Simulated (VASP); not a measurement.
## CdSe (Cadmoselite) with r2SCAN + rVV10: from relaxation to properties

Aim: relax CdSe (Cadmoselite) with r2SCAN + rVV10, compute its properties on that cell and hold them against experiment. The steps: first try, full relaxation (r2SCAN + rVV10), second relaxation, single point with fields (r2SCAN + rVV10), bands along the symmetry lines (r2SCAN + rVV10), total and projected DOS (r2SCAN + rVV10), vibrations at Γ (r2SCAN + rVV10), independent-particle dielectric function (r2SCAN + rVV10), band structure (r2SCAN + rVV10 + SOC), bands along the symmetry lines (HSE06) and band structure (TB-mBJ). The start is a cell from a database of measured crystal structures.

Calculated with VASP 6.6.1; r2SCAN with rVV10; plane waves and PAW (Cd, Se), in the first sound run; inputs show where later runs differ.

Experimental background.

“PDFgetX3: A rapid and highly automatable program for processing powder diffraction data into total scattering pair distribution functions” (2012, arxiv:1211.7126) reports for CdSe, wurtzite, by X-ray total scattering PDF refinement (bulk CdSe powder, reprocessed earlier synchrotron data): lattice constant a (hexagonal a, PDFgetX3 refinement) 4.2996 Å [bulk sample; PDF refinement value without reported uncertainty; measurement temperature …]; lattice constant c (hexagonal c, PDFgetX3 refinement) 7.0113 Å [bulk sample; PDF refinement value without reported uncertainty; measurement temperature …].

The database entry behind the starting cell differs from later determinations by our own check (inner coordinate of an old entry), so it need not match the best structure at ambient conditions.

## 1. The structure

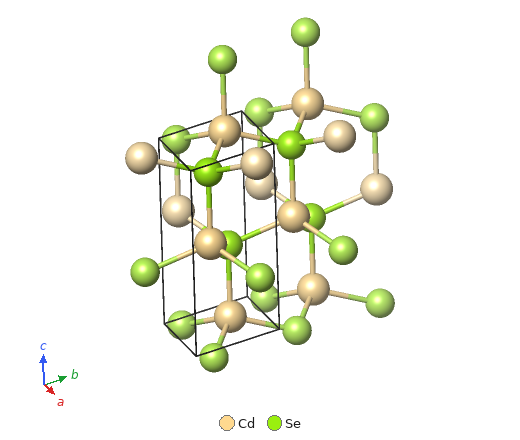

The cell as given, slightly off an axis (cadmium orange, selenium green). 1×2×1 cells are drawn. Some periodic images of atoms are drawn too.

## 2. First try

This run is made with a changed input; what comes of it follows.

Input file INCAR:

```
SYSTEM = CdSe
PREC = Accurate
ENCUT = 400
EDIFF = 1E-06
NELM = 95
ISMEAR = 0
SIGMA = 0.05
LREAL = .FALSE.
ALGO = Normal
METAGGA = R2SCAN
LUSE_VDW = .TRUE.
IVDW_NL = 2
BPARAM = 11.95
CPARAM = 0.0093
LASPH = .TRUE.
NBANDS = 24
LORBIT = 11
LWAVE = .FALSE.
LCHARG = .FALSE.
KPAR = 4
IBRION = 2
NSW = 30
ISIF = 3
EDIFFG = -0.01
IMIX = 1
AMIX = 2
BMIX = 1E-04
```

Input file POSCAR:

```
CdSe
1.0
    4.3000000000      0.0000000000      0.0000000000
   -2.1500000000      3.7239092363      0.0000000000
    0.0000000000      0.0000000000      7.0200000000
Cd Se
2 2
Direct
    0.3333333333      0.6666666667      0.0000000000
    0.6666666667      0.3333333333      0.5000000000
    0.3333333333      0.6666666667      0.3850000000
    0.6666666667      0.3333333333      0.8850000000
```

Input file KPOINTS:

```
Automatic mesh
0
Gamma
6 6 3
0 0 0
```

The projector-augmented-wave data sets are Cd and Se (PBE family, release 64).

Run with:

```
> mpirun -np 4 vasp_std
```

The log of the run:

```text
[banner, memory and clock lines left out]
running    4 mpi-ranks, on    1 nodes
[...]
|                                                                             |
|               ----> ADVICE to this user running VASP <----                  |
|                                                                             |
|     You have switched on vdW-DFT.                                           |
|     This routine was written and supplied by Jiri Klimes. We recommend      |
|     that you carefully read and cite the following publications:            |
|       J. Klimes, D.R. Bowler, A. Michelides                                 |
|          J. Phys.: Cond Matt. 22 022201 (2010)                              |
|       J. Klimes, D.R. Bowler, A. Michelides                                 |
|          Phys. Rev. B. 83, 195131 (2011)                                    |
|     and references therein.                                                 |
|                                                                             |

|                                                                             |
|               ----> ADVICE to this user running VASP <----                  |
|                                                                             |
|     You enforced a specific xc type in the INCAR file but a different       |
|     [... a line on the potential file left out ...]
|     I HOPE YOU KNOW WHAT YOU ARE DOING!                                     |
|                                                                             |

 LDA part: xc-table for (None), standard interpolation
 POSCAR, INCAR and KPOINTS ok, starting setup
[...]
entering main loop
       N       E                     dE             d eps       ncg     rms          rms(c)
Total rVV10 correction in eV:      1.1393183    44.2282166
Total rVV10 correction in eV:      1.1393183    44.2282166
Total rVV10 correction in eV:      1.1393183    44.2282166
Total rVV10 correction in eV:      1.1393183    44.2282166
DAV:   1     0.148000163490E+03    0.14800E+03   -0.15426E+04   672   0.113E+03
DAV:   2    -0.698672125506E+02   -0.21787E+03   -0.21277E+03   776   0.307E+02
DAV:   3    -0.802893565611E+02   -0.10422E+02   -0.10391E+02   832   0.698E+01
DAV:   4    -0.803545071043E+02   -0.65151E-01   -0.65137E-01   744   0.541E+00
DAV:   5    -0.803550218076E+02   -0.51470E-03   -0.51468E-03   832   0.432E-01    0.849E+00
Total rVV10 correction in eV:      1.2306726    44.2282153
Total rVV10 correction in eV:      1.2306726    44.2282153
Total rVV10 correction in eV:      1.2306726    44.2282153
Total rVV10 correction in eV:      1.2306726    44.2282153
DAV:   6    -0.835742047994E+02   -0.32192E+01   -0.89705E+01   784   0.118E+02    0.351E+01
Total rVV10 correction in eV:      1.1042551    44.2282162
Total rVV10 correction in eV:      1.1042551    44.2282162
Total rVV10 correction in eV:      1.1042551    44.2282162
Total rVV10 correction in eV:      1.1042551    44.2282162
DAV:   7    -0.335694607094E+03   -0.25212E+03   -0.17105E+03   952   0.296E+02    0.108E+02
Total rVV10 correction in eV:      0.7885963    55.9239828
Total rVV10 correction in eV:      0.7885963    55.9239828
Total rVV10 correction in eV:      0.7885963    55.9239828
Total rVV10 correction in eV:      0.7885963    55.9239828
DAV:   8    -0.726553944695E+04   -0.69298E+04   -0.63887E+04  1232   0.148E+03    0.724E+03
Total rVV10 correction in eV:      3.6132417    88.2939563
Total rVV10 correction in eV:      3.6132417    88.2939563
Total rVV10 correction in eV:      3.6132417    88.2939563
Total rVV10 correction in eV:      3.6132417    88.2939563
DAV:   9    -0.240509140264E+05   -0.16785E+05   -0.15241E+05   960   0.297E+03    0.145E+04
Total rVV10 correction in eV:      1.6907557   119.3810551
Total rVV10 correction in eV:      1.6907557   119.3810551
Total rVV10 correction in eV:      1.6907557   119.3810551
Total rVV10 correction in eV:      1.6907557   119.3810551
DAV:  10    -0.511623893348E+05   -0.27111E+05   -0.24537E+05  1224   0.182E+03    0.212E+04
Total rVV10 correction in eV:      6.2278723   156.0378314
Total rVV10 correction in eV:      6.2278723   156.0378314
Total rVV10 correction in eV:      6.2278723   156.0378314
|                                                                             |
|     EEEEEEE  RRRRRR   RRRRRR   OOOOOOO  RRRRRR      ###     ###     ###     |
|     E        R     R  R     R  O     O  R     R     ###     ###     ###     |
|     E        R     R  R     R  O     O  R     R     ###     ###     ###     |
|     EEEEE    RRRRRR   RRRRRR   O     O  RRRRRR       #       #       #      |
|     E        R   R    R   R    O     O  R   R                               |
|     E        R    R   R    R   O     O  R    R      ###     ###     ###     |
|     EEEEEEE  R     R  R     R  OOOOOOO  R     R     ###     ###     ###     |
|                                                                             |
|     ERROR FEXCP: supplied Exchange-correletion table                        |
|      is too small, maximal index : 4301                                     |
|                                                                             |
|       ---->  I REFUSE TO CONTINUE WITH THIS SICK JOB ... BYE!!! <----       |
|                                                                             |

Total rVV10 correction in eV:      6.2278723   156.0378314
1
1
1
1
```

It took 53 s on 4 MPI ranks of AMD EPYC 7R43, shared host.

The logs omit lines about the potential files and the build; timing stands in the text.

The run ended with an error.

VASP's message: “ERROR FEXCP: supplied Exchange-correletion table is too small, maximal index : 4301”. No number of this run is used.

The fault in the input: mixing far too strong (IMIX = 1, AMIX = 2.0 and BMIX = 0.0001). Lower AMIX to 0.4 or under and return to the default mixer.

[end of part 1 of 8]

[Lines on the potential files, build, host, timing and source positions are cut from VASP's logs without a mark.]

[Logs are printed without paths, hosts, clocks, repeated set-up lines and the standing remarks that a program may print on its own settings, such as how far it seeks lower states.]

[Hosts, paths, dates, database ids (printed as entryN), source tags and the programs' standing remarks are cut or masked in the printed files.]

[A measured line is paired with the nearest computed mode of its activity, which favours agreement.]

[In band tables of VASP the shares of atoms and orbitals are scaled to a sum of 1 inside the atoms' spheres.]
